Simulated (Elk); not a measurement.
## Which kernel shows the exciton? All-electron spectra of KF (Carobbiite)

Aim: the absorption spectrum of KF (Carobbiite) from independent particles, RPA, two TDDFT kernels and the Bethe-Salpeter equation.

Calculated with Elk 11.2.3 (patched build); PBE with a scissors shift, linear response and BSE, all-electron APW+lo.

## (1) Starting point

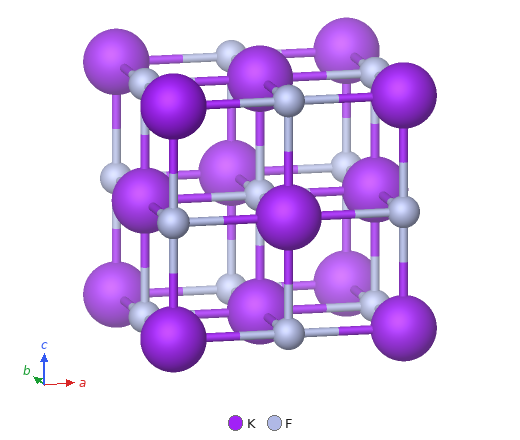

The cell as given, slightly off an axis (potassium purple, fluorine light blue). This picture shows the conventional cell, with its axes. Some periodic images of atoms are drawn too.

As a file:

```cif
data_structure
_symmetry_space_group_name_H-M 'P 1'
_symmetry_Int_Tables_number 1
_cell_length_a 3.7786
_cell_length_b 3.7786
_cell_length_c 3.7786
_cell_angle_alpha 60.000
_cell_angle_beta 60.000
_cell_angle_gamma 60.000
_cell_volume 38.15
loop_
_atom_site_label
_atom_site_type_symbol
_atom_site_fract_x
_atom_site_fract_y
_atom_site_fract_z
_atom_site_occupancy
K1 K 0.00000 0.00000 0.00000 1
F2 F 0.50000 0.50000 0.50000 1
```

The cell and positions come from the Crystallography Open Database and are kept as given unless a step says otherwise.

## (2) Ground state

File elk.in:

```
tasks
  0

xctype
  20

rgkmax
  8.5

gmaxvr
  18.0

lmaxapw
  10

lmaxo
  8

nxlo
  2

lorbcnd
  .true.

autolinengy
  .true.

tshift
  .false.

ngridk
  6 6 6

swidth
  0.0005

maxscl
  80

sppath
  './'

avec
  -0.0000000000 5.0490647461 5.0490647461
  5.0490647461 -0.0000000000 5.0490647461
  5.0490647461 5.0490647461 0.0000000000

atoms
  2
  'K.in'
  1
  0.0000000000 0.0000000000 0.0000000000
  'F.in'
  1
  0.5000000000 0.5000000000 0.5000000000
```

On the command line:

```console
OMP_NUM_THREADS=8 elk > log
```

Numbers of over 12 decimals in the logs are rounded to 6 here.

What it wrote:

```text
┌─────────────────────────┐
│ Elk code version 11.2.3 │
└─────────────────────────┘

All units are atomic (Hartree, Bohr, etc.)

┌─────────────────────────────────────────────────┐
│ Ground-state run starting from atomic densities │
└─────────────────────────────────────────────────┘

Lattice vectors :
  -0.000000000       5.049064746       5.049064746
   5.049064746      -0.000000000       5.049064746
   5.049064746       5.049064746       0.000000000

Reciprocal lattice vectors :
 -0.6222127882      0.6222127882      0.6222127882
  0.6222127882     -0.6222127882      0.6222127882
  0.6222127882      0.6222127882     -0.6222127882

Unit cell volume      :    257.4321686
Brillouin zone volume :   0.9635556223

Muffin-tin inner radius fraction :   0.1000000000E-01

Nuclei treated as point charges

Species : 1 (K)
 parameters loaded from : K.in
 name : potassium
 nuclear charge    :   -19.00000000
 electronic charge :    19.00000000
 atomic mass :    71271.84090
 muffin-tin radius :    2.400000000
 number of radial points in muffin-tin :    993
 inner part over the whole radius :   0.9891652203E-02
 number on inner part of muffin-tin    :    697
 approximate nuclear radius :   0.6514746337E-04
 number of mesh points to nuclear radius :    319
 atomic positions (lattice), magnetic fields (Cartesian) :
  1 :   0.00000000  0.00000000  0.00000000    0.00000000  0.00000000  0.00000000

Species : 2 (F)
 parameters loaded from : F.in
 name : fluorine
 nuclear charge    :   -9.000000000
 electronic charge :    9.000000000
 atomic mass :    34631.97045
 muffin-tin radius :    2.000000000
 number of radial points in muffin-tin :    593
 inner part over the whole radius :   0.9949055222E-02
 number on inner part of muffin-tin    :    410
 approximate nuclear radius :   0.5278478738E-04
 number of mesh points to nuclear radius :    175
 atomic positions (lattice), magnetic fields (Cartesian) :
  1 :   0.50000000  0.50000000  0.50000000    0.00000000  0.00000000  0.00000000

Total number of atoms per unit cell :    2
Total muffin-tin volume :    91.41615743
 ratio of muffin-tin to unit cell volume :   0.3551077471

Spin treatment :
 spin-unpolarised

Number of Bravais lattice symmetries :   48
Number of crystal symmetries         :   48
Crystal has inversion symmetry
Real symmetric eigensolver will be used

k-point grid :      6     6     6
k-point offset :    0.000000000       0.000000000       0.000000000
k-point set is reduced with full crystal symmetry group
Total number of k-points :       16

Muffin-tin radius times maximum |G+k| :    8.500000000
 using average radius
Maximum |G+k| for APW functions       :    3.863636364
Maximum (1/2)|G+k|²                   :    7.463842975
Maximum |G| for potential and density :    18.00000000
Constant for pseudocharge density :   11
 order of it for each species :   18  18
[...]
│ Loop number : 1 │
└─────────────────┘

Energies :
 Fermi                       :    -0.244126
 sum of occupied eigenvalues :     -401.08500695276
 electron kinetic            :      707.76044721422
 core electron kinetic       :      646.00142344888
 Coulomb                     :     -1365.8740016600
 Coulomb potential           :     -1047.0791562066
 nuclear-nuclear             :     -118.79416307924
 electron-nuclear            :     -1450.1030557465
 Hartree                     :      203.02321716570
 Madelung                    :     -842.33442355671
 xc potential                :     -61.766297960349
 exchange                    :     -43.107043708006
 correlation                 :     -1.069890
 electron entropic           :    -0.11690735936295E-11
 total energy                :     -702.29048804796

Difference between fixed linearisation and Fermi energies (dlefe) :  -0.1174124021

Density of states at Fermi energy :   0.1999593878E-06
 (states/Hartree/unit cell)

Estimated indirect band gap :   0.3111455778
 from k-point 13 to k-point 1
Estimated direct band gap   :   0.3133326460
 at k-point 1

Charges :
 core                        :    12.00000000
 valence                     :    16.00000000
 interstitial                :    1.211817828
 muffin-tins (core leakage)
  species : 1 (K)
   atom 1                    :    17.52259940     ( -0.1019249982E-06)
  species : 2 (F)
   atom 1                    :    9.265582771     ( -0.2954248592E-06)
 total in muffin-tins        :    26.78818217
 total calculated charge     :    27.99998211
 total charge                :    28.00000000
 error                       :   0.1789216600E-04

[... loops left out ...]

┌──────────────────┐
│ Loop number : 15 │
└──────────────────┘

Energies :
 Fermi                       :    -0.28198015276707E-01
 sum of occupied eigenvalues :     -397.43714035146
 electron kinetic            :      706.17693419602
 core electron kinetic       :      645.79337391159
 Coulomb                     :     -1364.3915638580
 Coulomb potential           :     -1046.8536348434
 nuclear-nuclear             :     -118.79416307924
 electron-nuclear            :     -1447.2672777843
 Hartree                     :      201.66987700560
 Madelung                    :     -840.96474643629
 xc potential                :     -56.760439704087
 exchange                    :     -42.855525177905
 correlation                 :     -1.067683
 electron entropic           :    -0.10971934091761E-11
 total energy                :     -702.13783831118

Difference between fixed linearisation and Fermi energies (dlefe) :  -0.1904261741

Density of states at Fermi energy :   0.1999641097E-06
 (states/Hartree/unit cell)

Estimated indirect band gap :   0.2272067484
 from k-point 1 to k-point 1
Estimated direct band gap   :   0.2272067484
 at k-point 1

Charges :
 core                        :    12.00000000
 valence                     :    16.00000000
 interstitial                :    1.373949116
 muffin-tins (core leakage)
  species : 1 (K)
   atom 1                    :    17.61938489     ( -0.1015327662E-06)
  species : 2 (F)
   atom 1                    :    9.006665997     ( -0.2954230593E-06)
 total in muffin-tins        :    26.62605088
 total calculated charge     :    27.99998256
 total charge                :    28.00000000
 error                       :   0.1744218048E-04

┌──────────────────────────────┐
│ Self-consistent loop stopped │
└──────────────────────────────┘

Wrote STATE.OUT
```

It took 6.7 s on 8 threads of Arm Neoverse V1, shared host; peak memory 0.2 GiB.

Gap 6.18 eV, least direct gap 6.18 eV on this mesh.

## (3) TB09 potential

The TB09 potential is fitted to give wider gaps than a GGA at the cost of a density functional; the difference of the two least direct gaps sets the scissors shift.

elk.in: that of step 2 with these lines changed.

```diff
@@ -4,3 +4,3 @@
 xctype
-  20
+  100 208 12
 
@@ -18,9 +18,3 @@
 
-nxlo
-  2
-
 lorbcnd
-  .true.
-
-autolinengy
   .true.
@@ -37,3 +31,12 @@
 maxscl
-  80
+  35
+
+mixtype
+  3
+
+epspot
+  1.e-5
+
+epsengy
+  1.0
```

On the command line:

```console
OMP_NUM_THREADS=8 elk > log
```

What it wrote:

```text
┌─────────────────────────┐
│ Elk code version 11.2.3 │
└─────────────────────────┘

All units are atomic (Hartree, Bohr, etc.)

┌─────────────────────────────────────────────────┐
│ Ground-state run starting from atomic densities │
└─────────────────────────────────────────────────┘

Lattice vectors :
  -0.000000000       5.049064746       5.049064746
   5.049064746      -0.000000000       5.049064746
   5.049064746       5.049064746       0.000000000

Reciprocal lattice vectors :
 -0.6222127882      0.6222127882      0.6222127882
[...]
valence                     :    16.00000000
 interstitial                :    1.035548193
 muffin-tins (core leakage)
  species : 1 (K)
   atom 1                    :    17.71889403     ( -0.1097725004E-06)
  species : 2 (F)
   atom 1                    :    9.245557779     ( -0.2954295293E-06)
 total in muffin-tins        :    26.96445181
 total calculated charge     :    27.99998080
 total charge                :    28.00000000
 error                       :   0.1919600681E-04

Tran-Blaha '09 constant c :    1.534212699

┌──────────────────────────────┐
│ Self-consistent loop stopped │
└──────────────────────────────┘

Wrote STATE.OUT
[key lines of the parts left out:]
total energy                :     -657.68110913748
```

Run time: 22 s. Hardware: 8 threads; peak memory 0.22 GiB.

Gap 10.29 eV, least direct gap 10.29 eV on this mesh. The potential's own target was not met, but the gap had settled. The shift taken is 4.107 eV.

## (4) Shifted mesh for spectra

Spectra converge faster on a mesh shifted off the symmetry points, so the states are solved again there.

elk.in: that of step 3 with these lines changed.

```diff
@@ -4,3 +4,3 @@
 xctype
-  100 208 12
+  20
 
@@ -18,3 +18,9 @@
 
+nxlo
+  2
+
 lorbcnd
+  .true.
+
+autolinengy
   .true.
@@ -25,3 +31,3 @@
 ngridk
-  6 6 6
+  4 4 4
 
@@ -31,12 +37,9 @@
 maxscl
-  35
+  80
 
-mixtype
-  3
+vkloff
+  0.05 0.15 0.25
 
-epspot
-  1.e-5
-
-epsengy
-  1.0
+nempty
+  10
```

On the command line:

```console
OMP_NUM_THREADS=8 elk > log
```

What it wrote:

```text
┌─────────────────────────┐
│ Elk code version 11.2.3 │
└─────────────────────────┘

All units are atomic (Hartree, Bohr, etc.)

┌─────────────────────────────────────────────────┐
│ Ground-state run starting from atomic densities │
└─────────────────────────────────────────────────┘

Lattice vectors :
  -0.000000000       5.049064746       5.049064746
   5.049064746      -0.000000000       5.049064746
   5.049064746       5.049064746       0.000000000

Reciprocal lattice vectors :
 -0.6222127882      0.6222127882      0.6222127882
[...]
Charges :
 core                        :    12.00000000
 valence                     :    16.00000000
 interstitial                :    1.373942562
 muffin-tins (core leakage)
  species : 1 (K)
   atom 1                    :    17.61938508     ( -0.1015326703E-06)
  species : 2 (F)
   atom 1                    :    9.006672357     ( -0.2954230127E-06)
 total in muffin-tins        :    26.62605744
 total calculated charge     :    27.99998555
 total charge                :    28.00000000
 error                       :   0.1444641517E-04

┌──────────────────────────────┐
│ Self-consistent loop stopped │
└──────────────────────────────┘

Wrote STATE.OUT
[key lines of the parts left out:]
total energy                :     -702.13783507136
```

Elapsed: 13 s, on 8 threads; peak memory 0.21 GiB; 75 s of CPU time.

Gap 6.27 eV, least direct gap 6.27 eV on this mesh.

## (5) Independent particles

The simplest spectrum: a sum over transitions, no local fields.

elk.in: that of step 4 with these lines changed.

```diff
@@ -1,3 +1,4 @@
 tasks
-  0
+  120
+  121
 
@@ -33,8 +34,2 @@
 
-swidth
-  0.0005
-
-maxscl
-  80
-
 vkloff
@@ -44,2 +39,20 @@
   10
+
+swidth
+  0.00551
+
+scissor
+  0.15095
+
+gmaxrf
+  2.5
+
+wplot
+  385 100 0
+  0.0 0.7089
+
+optcomp
+  1 1
+  2 2
+  3 3
```

On the command line:

```console
OMP_NUM_THREADS=8 elk > log
```

What it wrote:

```text
┌─────────────────────────────────┐
│ Elk code version 11.2.3 started │
└─────────────────────────────────┘

Info(readinput): the functional depends on the density's gradient
 muffin-tin radial points multiplied by    2.00000
 (not where nrmtscf is given)

┌────────────────────┐
│ Current task : 120 │
└────────────────────┘

Info(genpmat): 1 of 64 k-points
Info(genpmat): 2 of 64 k-points
[... further progress lines ...]

Info(writepmat):
 momentum matrix elements written to file PMAT.OUT

┌────────────────────┐
│ Current task : 121 │
└────────────────────┘
Info(dielectric): 1 of 64 k-points
Info(dielectric): 2 of 64 k-points
[... further progress lines ...]

Info(dielectric):
 dielectric tensor written to EPSILON_ij.OUT
 optical conductivity written to SIGMA_ij.OUT
 for components
  i = 1, j = 1
  i = 2, j = 2
  i = 3, j = 3

┌──────────────────┐
│ Elk code stopped │
└──────────────────┘
```

The job ended after 1.2 s (8 threads; peak memory 0.13 GiB).

ε(0) = 1.83, tallest peak 1.87 at 14.38 eV.

## (6) RPA with local fields

Local fields come in through the Hartree kernel.

elk.in: that of step 5 with these lines changed.

```diff
@@ -1,4 +1,3 @@
 tasks
-  120
-  121
+  320
 
@@ -47,3 +46,3 @@
 gmaxrf
-  2.5
+  1.5
 
@@ -57,2 +56,5 @@
   3 3
+
+fxctype
+  1
```

On the command line:

```console
OMP_NUM_THREADS=8 elk > log
```

What it wrote:

```text
┌─────────────────────────────────┐
│ Elk code version 11.2.3 started │
└─────────────────────────────────┘

Info(readinput): the functional depends on the density's gradient
 muffin-tin radial points multiplied by    2.00000
 (not where nrmtscf is given)

┌────────────────────┐
│ Current task : 320 │
└────────────────────┘
Info(tddftlr): 1 of 64 k-points
Info(tddftlr): 2 of 64 k-points
[... further progress lines ...]

Info(tddftlr):
 Dielectric tensor written to EPSILON_TDDFT_ij.OUT
 Inverse written to EPSINV_TDDFT_ij.OUT
 Macroscopic part written to EPSM_TDDFT_ij.OUT
 for components
  i = 1, j = 1
  i = 2, j = 2
  i = 3, j = 3

 Faraday angle parameters Δδ and Δβ written to FARADAY.OUT
 MOKE Kerr angle written to KERR_TDDFT.OUT
 Magnetic linear dichroism (MLD) spectrum written to MLD.OUT

 Note that the q-vector is zero and therefore the head of the
 tensor is a 3 × 3 matrix and the wings are 3 × ngrf matrices

┌──────────────────┐
│ Elk code stopped │
└──────────────────┘
```

Elapsed: 2 s, on 8 threads; peak memory 0.15 GiB.

ε(0) = 1.73, tallest peak 1.76 at 14.48 eV.

## (7) Bootstrap kernel

The bootstrap kernel is long-ranged and tied to the screening, and can bind an exciton.

elk.in: that of step 6 with these lines changed.

```diff
@@ -58,3 +58,3 @@
 fxctype
-  1
+  210
```

On the command line:

```console
OMP_NUM_THREADS=8 elk > log
```

What it wrote:

```text
┌─────────────────────────────────┐
│ Elk code version 11.2.3 started │
└─────────────────────────────────┘

Info(readinput): the functional depends on the density's gradient
 muffin-tin radial points multiplied by    2.00000
 (not where nrmtscf is given)

┌────────────────────┐
│ Current task : 320 │
└────────────────────┘
Info(tddftlr): 1 of 64 k-points
Info(tddftlr): 2 of 64 k-points
[... further progress lines ...]
Info(tddftlr): done 10 bootstrap iterations
 head of matrix v⁻¹⸍² f_xc v⁻¹⸍² :   0.3743239391
  multiplied by -4π gives α :   -4.703893349
Info(tddftlr): done 20 bootstrap iterations
 head of matrix v⁻¹⸍² f_xc v⁻¹⸍² :   0.3735133411
  multiplied by -4π gives α :   -4.693707073

Info(tddftlr):
 Dielectric tensor written to EPSILON_TDDFT_ij.OUT
 Inverse written to EPSINV_TDDFT_ij.OUT
 Macroscopic part written to EPSM_TDDFT_ij.OUT
 for components
  i = 1, j = 1
  i = 2, j = 2
  i = 3, j = 3

 Faraday angle parameters Δδ and Δβ written to FARADAY.OUT
 MOKE Kerr angle written to KERR_TDDFT.OUT
 Magnetic linear dichroism (MLD) spectrum written to MLD.OUT

 Note that the q-vector is zero and therefore the head of the
 tensor is a 3 × 3 matrix and the wings are 3 × ngrf matrices

┌──────────────────┐
│ Elk code stopped │
└──────────────────┘
```

Run time: 2.2 s. Hardware: 8 threads; peak memory 0.14 GiB; 13 s of CPU time.

ε(0) = 2.15, tallest peak 6.13 at 11.42 eV.

## (8) Adiabatic LDA kernel

A local kernel lacks the 1/q² term that binds excitons in a solid.

elk.in: that of step 7 with these lines changed.

```diff
@@ -58,3 +58,3 @@
 fxctype
-  210
+  3
```

On the command line:

```console
OMP_NUM_THREADS=8 elk > log
```

What it wrote:

```text
┌─────────────────────────────────┐
│ Elk code version 11.2.3 started │
└─────────────────────────────────┘

Info(readinput): the functional depends on the density's gradient
 muffin-tin radial points multiplied by    2.00000
 (not where nrmtscf is given)

┌────────────────────┐
│ Current task : 320 │
└────────────────────┘
Info(tddftlr): 1 of 64 k-points
Info(tddftlr): 3 of 64 k-points
[... further progress lines ...]

Info(tddftlr):
 Dielectric tensor written to EPSILON_TDDFT_ij.OUT
 Inverse written to EPSINV_TDDFT_ij.OUT
 Macroscopic part written to EPSM_TDDFT_ij.OUT
 for components
  i = 1, j = 1
  i = 2, j = 2
  i = 3, j = 3

 Faraday angle parameters Δδ and Δβ written to FARADAY.OUT
 MOKE Kerr angle written to KERR_TDDFT.OUT
 Magnetic linear dichroism (MLD) spectrum written to MLD.OUT

 Note that the q-vector is zero and therefore the head of the
 tensor is a 3 × 3 matrix and the wings are 3 × ngrf matrices

┌──────────────────┐
│ Elk code stopped │
└──────────────────┘
```

It took 3.3 s on 8 threads; peak memory 0.14 GiB; 14 s of CPU time.

ε(0) = 1.82, tallest peak 1.96 at 14.38 eV.

## (9) Inverse dielectric matrix

The static inverse dielectric matrix screens the electron-hole attraction in the next steps.

elk.in: that of step 8 with these lines changed.

```diff
@@ -1,3 +1,3 @@
 tasks
-  320
+  180
 
@@ -46,3 +46,3 @@
 gmaxrf
-  1.5
+  2.5
 
@@ -56,5 +56,2 @@
   3 3
-
-fxctype
-  3
```

On the command line:

```console
OMP_NUM_THREADS=8 elk > log
```

What it wrote:

```text
┌─────────────────────────────────┐
│ Elk code version 11.2.3 started │
└─────────────────────────────────┘

Info(readinput): the functional depends on the density's gradient
 muffin-tin radial points multiplied by    2.00000
 (not where nrmtscf is given)

┌────────────────────┐
│ Current task : 180 │
└────────────────────┘

Info(epsinv): 1 of 8 q-points
Info(epsinv): 2 of 8 q-points
[... further progress lines ...]

Info(writeepsinv):
 inverse RPA dielectric function, ϵ⁻¹(G,G',q,w), written to EPSINV.OUT

┌──────────────────┐
│ Elk code stopped │
└──────────────────┘
```

Run time: 18 s. Hardware: 8 threads; peak memory 0.15 GiB; 2.2 min of CPU time.

## (10) BSE

Light makes an electron and a hole together. The Bethe-Salpeter equation adds their screened attraction and their exchange, in a window of bands around the gap.

elk.in: that of step 9 with these lines changed.

```diff
@@ -1,3 +1,5 @@
 tasks
-  180
+  185
+  186
+  187
 
@@ -57,2 +59,8 @@
 
+nvbse
+  3
+
+ncbse
+  3
+
 sppath
```

On the command line:

```console
OMP_NUM_THREADS=8 elk > log
```

What it wrote:

```text
┌─────────────────────────────────┐
│ Elk code version 11.2.3 started │
└─────────────────────────────────┘

Info(readinput): the functional depends on the density's gradient
 muffin-tin radial points multiplied by    2.00000
 (not where nrmtscf is given)

┌────────────────────┐
│ Current task : 185 │
└────────────────────┘

Info(writehmlbse): setting up BSE Hamiltonian matrix
Info(hmlxbse): 1 of 64 k-points
Info(hmlxbse): 3 of 64 k-points
[... further progress lines ...]

Info(writehmlbse): BSE Hamiltonian matrix written to HMLBSE.OUT

┌────────────────────┐
│ Current task : 186 │
└────────────────────┘
Info(writeevbse): diagonalising the BSE Hamiltonian matrix

Info(writeevbse):
 BSE eigenvectors and eigenvalues written to EVBSE.OUT
 BSE eigenvalues written to EIGVAL_BSE.OUT

┌────────────────────┐
│ Current task : 187 │
└────────────────────┘

Info(dielectric_bse):
 dielectric tensor written to EPSILON_BSE_ij.OUT
 for components
  i = 1, j = 1
  i = 2, j = 2
  i = 3, j = 3

┌──────────────────┐
│ Elk code stopped │
└──────────────────┘
```

It took 18 s on 8 threads; peak memory 0.17 GiB.

ε(0) = 1.36, tallest peak 4.01 at 8.37 eV; lowest state 8.338 eV.

The ε₂, BSE has structure finer than the step of the table below, so its rows give means over 2 eV, whole bins alone (the curve runs from 0 to 19.2 eV). Peaks (eV: height): 8.4: 4.01, 9.4: 1.61, 10.3: 2.35.

Broadening 0.15 eV; scissors 4.11 eV from TB09; shifted mesh; transition window only; mean of xx, yy and zz. Limits: finite bands, cutoff and mesh; coarse k mesh; exciton not shown settled in the k mesh. Table of ε₂, BSE by photon energy; means over each step:

```
photon energy (eV)  ε₂, BSE
                 2  0.00272
                 4  0.00774
                 6   0.0281
                 8    0.905
                10     1.01
                12    0.593
                14    0.212
                16   0.0236
                18  0.00532
```

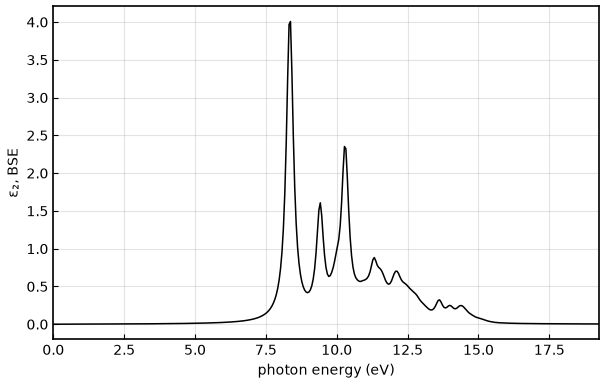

ε₂, BSE against photon energy.

[end of part 1 of 2]

[Paths, hosts, dates, memory and timing lines, banners, echoed tables and standing remarks are left out of the program output.]

[Logs are printed without paths, hosts, clocks, repeated set-up lines and the standing remarks that a program may print on its own settings, such as how far it seeks lower states.]

[Runs of the session that timed out or met a known fault of the program may be left out.]

[Hosts, paths, dates, database ids (printed as entryN), source tags and the programs' standing remarks are cut or masked in the printed files.]
